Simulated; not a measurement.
# HfO₂: band edges and thermopower

HfO₂ in the monoclinic space group P2₁/c, with a = 5.118 Å, b = 5.186 Å, c = 5.284 Å and β = 99.4°. Bands from the unnamed code (PBE, 10 × 8 × 8 k-points) were interpolated to a fine mesh. The Boltzmann equation is solved for rigid bands with a constant relaxation time τ. The cell is the measured one.

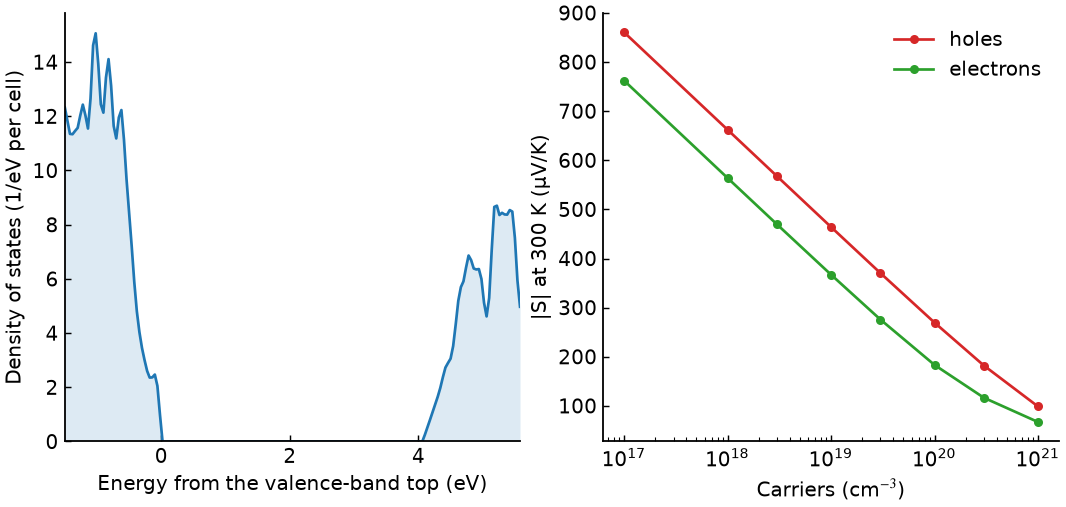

The computed gap is 4.08 eV; gaps from PBE are as a rule too small. Within 0.3 eV of the edges of the gap the cell has 0.71 states below and 0.36 above, both spins counted. Where an edge holds more states, the same number of carriers leaves the Fermi level further out of the band, so |S| is larger for holes: 269 against 183 µV/K for electrons at 10²⁰ cm⁻³. A crystal with so wide a gap can hardly be doped like this; the curves show what its bands alone would give. The bands have no spin–orbit coupling, which in a crystal with Hf shifts and splits the band edges somewhat.

Measured cost of this study's runs, whether or not they are used above (HfO2, 12 atoms), all on 4 threads of Arm Neoverse V2, shared host:

| program | run | level | k-mesh | cutoff | dense mesh | wall time |
| --- | --- | --- | --- | --- | --- | --- |
| unnamed code | SCF | PBE, spin-orbit | 6×6×6 | 420 eV | – | 3.5 min |
| unnamed code | SCF, dense-mesh levels and bands, from a saved state | PBE, spin-orbit | 6×6×6 | 420 eV | 8×8×8 | 13 min |
| unnamed code | SCF and states at listed k-points, from a saved state | PBE, spin-orbit | 6×6×6 | 420 eV | – | 10 min |
| BoltzTraP2 | BoltzTraP2 interpolation and integration | PBE, spin-orbit | – | – | 8×8×8 | 3.6 s |
| unnamed code | SCF | PBE | 6×6×6 | 420 eV | – | 20 s |
| unnamed code | SCF, dense-mesh levels and bands, from a saved state | PBE | 6×6×6 | 420 eV | 10×8×8 | 55 s |
| unnamed code | SCF and states at listed k-points, from a saved state | PBE | 6×6×6 | 420 eV | – | 40 s |

Each time is that of one step. Some steps read the files of earlier runs, which need not all be listed here.
